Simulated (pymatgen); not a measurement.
# X-ray and neutron powder patterns of CaTi₂O₄

CaTi₂O₄ in the tetragonal space group I4₁/amd, with a = 6.205 Å and c = 9.075 Å (computed by DFT). Both patterns were computed from this one structure by kinematic theory, for Cu Kα₁ radiation (1.5406 Å) and neutrons of 2.0775 Å (nuclear scattering alone). The axis d doesn’t depend on the wavelength, so lines of the same planes stand at the same place.

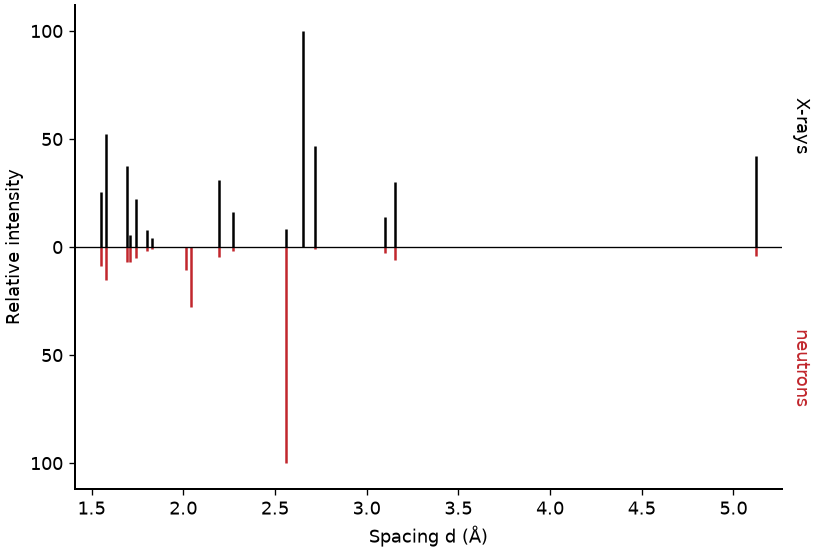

In the range that both cover, (211) (d = 2.654 Å) is the strongest line with X-rays and (202) (d = 2.561 Å) with neutrons. (202) goes from 8 % with X-rays to 100 % with neutrons. (103) goes from 47 % with X-rays to 1 % with neutrons. X-rays scatter from electrons, so Ti with 22 of them outweighs O with 8, and the atoms' scattering falls off towards small d. Neutrons scatter from nuclei, without such a fall-off, and with scattering lengths that have nothing to do with the number of electrons: −3.4 fm for Ti, 4.7 fm for Ca and 5.8 fm for O. The negative sign of Ti means a phase opposite to that of the other nuclei. Both patterns are scaled to their strongest line in the range shown; lines under about 2 % are missing. The structure is taken as given: this run doesn't tell whether it is the form that the compound takes at room conditions.

Measured cost of the runs behind these results (pymatgen, CaTi2O4), all on 1 thread of Arm Neoverse V2, shared host:

| run | wall time |
| --- | --- |
| X-ray powder pattern | 1.2 s |
| neutron powder pattern | 1.2 s |
